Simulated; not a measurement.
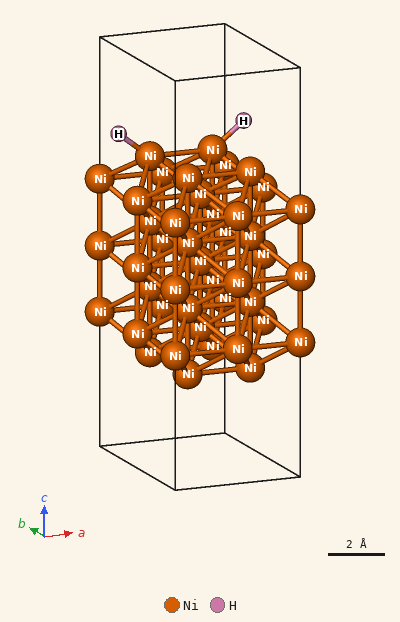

*The input geometry (ball-and-stick view of the cell of the calculation, with the vacuum cut short, seen slightly off an axis). An atom can appear more than once, as a periodic image.*

**Ni$_{28}$H: geometry relaxation (part 1 of 5)**

- system: Ni$_{28}$H (slab, 29 atoms in the cell)
- method: DFT PBE+D3(BJ), scalar-relativistic, plane waves, PAW, spin-polarised

The structure derives from an entry of the Crystallography Open Database. The input holds or restrains some coordinates. Forces given for the steps count only the free coordinates.

Input
```yaml
crystal:
  lattice:
    - [4.9188979658, 0.0, 0.0]
    - [0.0, 6.9563722152, 0.0]
    - [0.0, 0.0, 26.3783469487]
  atoms:
    - { symbol: Ni, position: [0.25, 0.25, 0.3222339905], spin: 0.86 }
    - { symbol: Ni, position: [0.25, 0.75, 0.3222339905], spin: 0.86 }
    - { symbol: Ni, position: [0.75, 0.25, 0.3222339905], spin: 0.86 }
    - { symbol: Ni, position: [0.75, 0.75, 0.3222339905], spin: 0.86 }
    - { symbol: Ni, position: [0.5, 0.5, 0.3688526999], spin: 0.78 }
    - { symbol: Ni, position: [0.5, 0.0, 0.3688526999], spin: 0.78 }
    - { symbol: Ni, position: [0.0, 0.5, 0.3688526999], spin: 0.78 }
    - { symbol: Ni, position: [0.0, 0.0, 0.3688526999], spin: 0.78 }
    - { symbol: Ni, position: [0.75, 0.75, 0.4154714094], spin: 0.78 }
    - { symbol: Ni, position: [0.75, 0.25, 0.4154714094], spin: 0.78 }
    - { symbol: Ni, position: [0.25, 0.75, 0.4154714094], spin: 0.78 }
    - { symbol: Ni, position: [0.25, 0.25, 0.4154714094], spin: 0.78 }
    - { symbol: Ni, position: [0.0, 0.0, 0.4624007202], spin: 0.73 }
    - { symbol: Ni, position: [0.0, 0.5, 0.4624007202], spin: 0.73 }
    - { symbol: Ni, position: [0.5, 0.0, 0.4624007202], spin: 0.73 }
    - { symbol: Ni, position: [0.5, 0.5, 0.4624007202], spin: 0.73 }
    - { symbol: Ni, position: [0.25, 0.25, 0.5086906398], spin: 0.78 }
    - { symbol: Ni, position: [0.25, 0.75, 0.5086906398], spin: 0.78 }
    - { symbol: Ni, position: [0.75, 0.25, 0.5086906398], spin: 0.78 }
    - { symbol: Ni, position: [0.75, 0.75, 0.5086906398], spin: 0.78 }
    - { symbol: Ni, position: [0.5, 0.5, 0.5570721047], spin: 0.78 }
    - { symbol: Ni, position: [0.5, 0.0, 0.5570721047], spin: 0.78 }
    - { symbol: Ni, position: [0.0, 0.5, 0.5570721047], spin: 0.78 }
    - { symbol: Ni, position: [0.0, 0.0, 0.5570721047], spin: 0.78 }
    - { symbol: Ni, position: [0.75, 0.75, 0.5998558777], spin: 0.86 }
    - { symbol: Ni, position: [0.75, 0.25, 0.5998558777], spin: 0.86 }
    - { symbol: Ni, position: [0.25, 0.75, 0.5998558777], spin: 0.86 }
    - { symbol: Ni, position: [0.25, 0.25, 0.5998558777], spin: 0.86 }
    - { symbol: H, position: [0.0, 0.75, 0.6362493637], spin: 1.0 }
basis:
  ecutwfc: 420
kpoints:
  mp_grid: { grid: [6, 4, 1] }
hamiltonian:
  xc: pbe
  dispersion: d3bj
scf:
  occupations: { method: gaussian, width: 0.1 }
output:
  forces: true
  eigenvalues: true
  populations: true
  write_density: true
  write_potential: true
  elf: true
  volumetric_format: npy
magnetization:
  spin_polarized: true
relax:
  adjacent_minimum: "off"
  f_tol: 0.03
  max_steps: 70
  constraints: [{ sites: [0, 1, 2, 3, 4, 5, 6, 7, 8, 9, 10, 11] }]
efield:
  axis: 3
  dipole_correction: true
```

Run on 8 threads of Intel Xeon @ 2.50GHz (Skylake/Cascade Lake), 189 GiB of memory available, shared host.

Run as:
```bash
dft run input.yaml --threads 8 --pin off --max-ram 22528MiB --backend cpu --events-out ev --progress --plain --runs-dir out
```

Output
```
Engine: dft, x86_64-unknown-linux-gnu
Pseudopotentials: kind: paw
Pseudopotential: Ni, paw, valence charge 18, recommended cutoff 420 eV (normal), Ni.paw
Pseudopotential: H, paw, valence charge 1, recommended cutoff 420 eV (normal), H.paw
Functional definition: PBE
  parameter kappa = 0.804
  parameter beta = 0.06672455060314922
  exchange = pbe_x(kappa = kappa, mu = beta*pi^2/3)
  correlation = pbe_c(beta = beta)
Crystal: 29 atoms, lattice volume = 902.606 Å³
Basis set: ecut = 420 eV, 17667 PW (Γ), exchange–correlation on 72×96×360 points (8 copies of the dense FFT grid, shifted against one another)
Bands: 317, of which v1, the nominal top of the filled ones, is band 253 counted from 1 (252 counted from 0)
Symmetry: 4 space group operations
k-points: 12 of 24
Non-local potential: Ni, projectors of the file, l = 0: 3, l = 1: 2, l = 2: 3, l = 3: 1
Non-local potential: H, projectors of the file, l = 0: 2, l = 1: 1
PAW form: soft (Blöchl's): semilocal exchange-correlation on the pseudo side does not see the compensation charge
PAW one-centre angular grid: Ni, 590 points (default); XC on 64 Gauss nodes
PAW one-centre angular grid: H, 110 points (default); XC on 64 Gauss nodes
Initial density: superposition of atomic densities (neutral atoms: chi_scale 0, normalization atom)
Starting moments: Σ|m| = 23.28 μB on 29 of 29 sites
Initial wavefunctions: pseudopotential atomic-orbital guess
Functional: x = pbe(κ = 0.804, μ = 0.2195149727645171), c = pbe(β = 0.06672455060314922)
SCF iter   1: F=—  HF=-163501.278229 eV  |F-HF|=—  |Δ(HF+E_count)|=         —  Δρ=3.15e-2 (↑1.37e-2 ↓3.15e-2)  dr2=2.87e1  dr2_m=1.96e0  M=23.093 μB ∫|m|=24.207 μB  β_m=1.00  ethr=3.10e-3  p=-0.000 e·Å  D=-1.86e-7 V/Å  ΔV_dip=0.00 eV  dr2_dipole=1.24e-1  V_vac-E_F(+/−)=7.18/7.18 eV  ⟨swp⟩=8.8  Hψ=37564  notcnv=0  defer=650
Mixer restart at iter 1: flushing history
efield: sawtooth ramp at fractional position 0.9292 (placed from the atoms, in the widest stretch of the axis that holds none; the zero of the levels goes with the place), width 0.1000; the density the first Hamiltonian is built on has a dipole p = -0.000 e·Å; the dipole correction subtracts the counter field D = -1.86e-7 V/Å, which shifts the + side's vacuum level by +0.00 eV against the − side's; the planar-averaged density in the ramp window peaks in size at 4.4e-6 e/Å³
preconditioner: auto → LDOS  [metal: Δε(μ)=0.002 eV  Ē_g=7.523 eV  σ=0.100 eV  W_gap=0.01  n_scr=226 (ndim 8)  ℏωp=20.7 eV  f_vac=0.607  D(μ)=53.71/eV (n_scr^D=564)]
spin=Collinear: LDOS preconditioning applied to the charge; magnetization (m = ρ↑ − ρ↓) channel mixes plain (no charge-response kernel on spin).
SCF iter   2: F=—  HF=-163504.240888 eV  |F-HF|=—  |Δ(HF+E_count)|=    2.96e0  Δρ=1.47e-2 (↑1.45e-2 ↓1.47e-2)  dr2=6.51e0  dr2_m=6.50e-2  M=22.145 μB ∫|m|=24.213 μB  β_m=0.31  ethr=3.10e-3  p=-0.039 e·Å  D=-7.81e-3 V/Å  ΔV_dip=0.21 eV  dr2_dipole=6.86e-2  V_vac-E_F(+/−)=6.21/6.00 eV  ⟨swp⟩=2.8  Hψ=13012  notcnv=0  defer=1114
density mixer auto → msr1: a metal under ldos (density of states about μ 3.60 of a free-electron gas's, 226 screened modes)
SCF iter   3: F=—  HF=-163514.269965 eV  |F-HF|=—  |Δ(HF+E_count)|=    1.00e1  Δρ=7.66e-3 (↑5.29e-3 ↓7.66e-3)  dr2=1.45e0  dr2_m=6.12e-2  M=21.879 μB ∫|m|=24.076 μB  β_m=0.44  ethr=1.29e-3  p=-0.046 e·Å  D=-9.15e-3 V/Å  ΔV_dip=0.24 eV  dr2_dipole=1.94e-2  V_vac-E_F(+/−)=5.74/5.50 eV  ⟨swp⟩=2.9  Hψ=12340  notcnv=0  defer=1128
SCF iter   4: F=—  HF=-163523.839137 eV  |F-HF|=—  |Δ(HF+E_count)|=    9.57e0  Δρ=9.65e-3 (↑4.98e-3 ↓9.65e-3)  dr2=1.07e0  dr2_m=9.94e-2  M=20.840 μB ∫|m|=23.410 μB  β_m=0.72  ethr=2.87e-4  p=-0.046 e·Å  D=-9.29e-3 V/Å  ΔV_dip=0.25 eV  dr2_dipole=6.43e-3  V_vac-E_F(+/−)=5.24/4.99 eV  ⟨swp⟩=2.2  Hψ=11521  notcnv=0  defer=1127
SCF iter   5: F=—  HF=-163528.359854 eV  |F-HF|=—  |Δ(HF+E_count)|=    4.52e0  Δρ=5.83e-3 (↑3.17e-3 ↓5.83e-3)  dr2=3.84e-1  dr2_m=4.72e-2  M=19.587 μB ∫|m|=22.274 μB  β_m=0.76  ethr=2.13e-4  p=-0.045 e·Å  D=-9.10e-3 V/Å  ΔV_dip=0.24 eV  dr2_dipole=1.03e-3  V_vac-E_F(+/−)=4.92/4.68 eV  ⟨swp⟩=2.2  Hψ=13647  notcnv=0  defer=1132
SCF iter   6: F=—  HF=-163528.519300 eV  |F-HF|=—  |Δ(HF+E_count)|=   1.59e-1  Δρ=3.27e-3 (↑1.87e-3 ↓3.27e-3)  dr2=1.20e-1  dr2_m=2.19e-2  M=19.083 μB ∫|m|=21.738 μB  β_m=0.80  ethr=7.60e-5  p=-0.038 e·Å  D=-7.68e-3 V/Å  ΔV_dip=0.20 eV  dr2_dipole=7.96e-3  V_vac-E_F(+/−)=4.85/4.65 eV  ⟨swp⟩=2.2  Hψ=12120  notcnv=0  defer=1143
SCF iter   7: F=—  HF=-163528.533407 eV  |F-HF|=—  |Δ(HF+E_count)|=         —  Δρ=3.19e-3 (↑1.87e-3 ↓3.19e-3)  dr2=8.73e-2  dr2_m=2.60e-2  M=18.641 μB ∫|m|=21.227 μB  β_m=0.80  ethr=2.37e-5  p=-0.053 e·Å  D=-1.07e-2 V/Å  ΔV_dip=0.28 eV  dr2_dipole=4.79e-3  V_vac-E_F(+/−)=4.83/4.55 eV  ⟨swp⟩=3.0  Hψ=16742  notcnv=0  defer=1143
SCF iter   8: F=—  HF=-163528.554820 eV  |F-HF|=—  |Δ(HF+E_count)|=   2.14e-2  Δρ=3.15e-3 (↑2.22e-3 ↓3.15e-3)  dr2=1.63e-1  dr2_m=3.65e-3  M=18.647 μB ∫|m|=21.185 μB  β_m=0.61  ethr=1.73e-5  p=-0.047 e·Å  D=-9.33e-3 V/Å  ΔV_dip=0.25 eV  dr2_dipole=4.18e-3  V_vac-E_F(+/−)=4.75/4.50 eV  ⟨swp⟩=2.1  Hψ=14014  notcnv=0  defer=1142
SCF iter   9: F=—  HF=-163528.511284 eV  |F-HF|=—  |Δ(HF+E_count)|=   4.35e-2  Δρ=8.38e-4 (↑6.13e-4 ↓8.38e-4)  dr2=1.51e-2  dr2_m=3.66e-4  M=18.641 μB ∫|m|=21.176 μB  β_m=0.69  ethr=1.73e-5  p=-0.048 e·Å  D=-9.69e-3 V/Å  ΔV_dip=0.26 eV  dr2_dipole=4.43e-4  V_vac-E_F(+/−)=4.77/4.52 eV  ⟨swp⟩=2.0  Hψ=11312  notcnv=0  defer=1142
SCF iter  10: F=—  HF=-163528.508644 eV  |F-HF|=—  |Δ(HF+E_count)|=   2.64e-3  Δρ=3.38e-4 (↑2.06e-4 ↓3.38e-4)  dr2=1.81e-3  dr2_m=7.72e-5  M=18.640 μB ∫|m|=21.173 μB  β_m=0.59  ethr=2.99e-6  p=-0.049 e·Å  D=-9.91e-3 V/Å  ΔV_dip=0.26 eV  dr2_dipole=4.17e-5  V_vac-E_F(+/−)=4.80/4.53 eV  ⟨swp⟩=2.0  Hψ=11583  notcnv=0  defer=1142
SCF iter  11: F=—  HF=-163528.508226 eV  |F-HF|=—  |Δ(HF+E_count)|=   4.18e-4  Δρ=1.55e-4 (↑7.52e-5 ↓1.55e-4)  dr2=2.86e-4  dr2_m=3.06e-5  M=18.634 μB ∫|m|=21.164 μB  β_m=0.54  ethr=3.58e-7  p=-0.050 e·Å  D=-9.95e-3 V/Å  ΔV_dip=0.26 eV  dr2_dipole=1.04e-5  V_vac-E_F(+/−)=4.80/4.53 eV  ⟨swp⟩=2.0  Hψ=10892  notcnv=0  defer=1142
SCF iter  12: F=—  HF=-163528.508196 eV  |F-HF|=—  |Δ(HF+E_count)|=   2.95e-5  Δρ=5.66e-5 (↑3.23e-5 ↓5.66e-5)  dr2=2.99e-5  dr2_m=6.40e-6  M=18.634 μB ∫|m|=21.163 μB  β_m=0.56  ethr=5.66e-8  p=-0.050 e·Å  D=-9.99e-3 V/Å  ΔV_dip=0.26 eV  dr2_dipole=1.23e-6  V_vac-E_F(+/−)=4.80/4.54 eV  ⟨swp⟩=2.5  Hψ=14023  notcnv=0  defer=1142
SCF iter  13: F=—  HF=-163528.508191 eV  |F-HF|=—  |Δ(HF+E_count)|=   4.95e-6  Δρ=2.84e-5 (↑1.33e-5 ↓2.84e-5)  dr2=5.40e-6  dr2_m=2.14e-6  M=18.633 μB ∫|m|=21.161 μB  β_m=0.67  ethr=5.92e-9  p=-0.050 e·Å  D=-1.00e-2 V/Å  ΔV_dip=0.26 eV  dr2_dipole=6.72e-9  V_vac-E_F(+/−)=4.80/4.53 eV  ⟨swp⟩=2.7  Hψ=12776  notcnv=0  defer=1142
SCF iter  14: F=—  HF=-163528.508202 eV  |F-HF|=—  |Δ(HF+E_count)|=   1.12e-5  Δρ=3.86e-5 (↑1.12e-5 ↓3.86e-5)  dr2=2.94e-5  dr2_m=2.13e-6  M=18.635 μB ∫|m|=21.162 μB  β_m=0.83  ethr=1.07e-9  p=-0.050 e·Å  D=-1.00e-2 V/Å  ΔV_dip=0.27 eV  dr2_dipole=1.65e-6  V_vac-E_F(+/−)=4.80/4.53 eV  ⟨swp⟩=2.0  Hψ=10919  notcnv=0  defer=1142
SCF iter  15: F=-163528.508199 eV  HF=-163528.508202 eV  |F-HF|=3.42e-6  |Δ(HF+E_count)|=   2.01e-8  Δρ=1.86e-5 (↑8.44e-6 ↓1.86e-5)  dr2=3.90e-6  dr2_m=2.78e-7  M=18.635 μB ∫|m|=21.162 μB  ethr=1.07e-9  p=-0.050 e·Å  D=-1.01e-2 V/Å  ΔV_dip=0.27 eV  dr2_dipole=1.22e-8  V_vac-E_F(+/−)=4.80/4.53 eV  ⟨swp⟩=23.2  Hψ=82953  notcnv=0
SCF 1 converged in 15 iterations: F = -163528.508199 eV  dr2 = 3.90e-6
  greatest PAW one-centre occupation: 1.001 electrons in one spin orbital (limit 2), on the Ni atom at site 1 (counted from 0), in its partial waves of l = 1
relax step   1: F+E_penalty+E_count = -163528.50819899 eV  Δ(F+E_penalty+E_count) = +0.000e0 eV  max|allowed force component| = 5.847e-1 eV/Å  Δτ_max = 0.0000 Å  (15 SCF iters, dr2 threshold 2.25e-5 eV, accepted)
Initial density: handed on by an earlier stage of this run
Starting moments: Σ|m| = 23.28 μB on 29 of 29 sites; this step starts from the density that it was given
Initial wavefunctions: those handed on with the density
iter 1 solved again at ethr=2.49e-6 eV; its pass at ethr=3.10e-3 eV (dr2=1.26e-2 eV) is discarded
```

Time and hardware: the PBE+D3(BJ) relaxation behind this (29 atoms in its input) took 22 min (wall time) on 8 threads of Intel Xeon at 2.5 GHz (Skylake/Cascade Lake). The machine was shared, so the time is rough. The program was a development build.
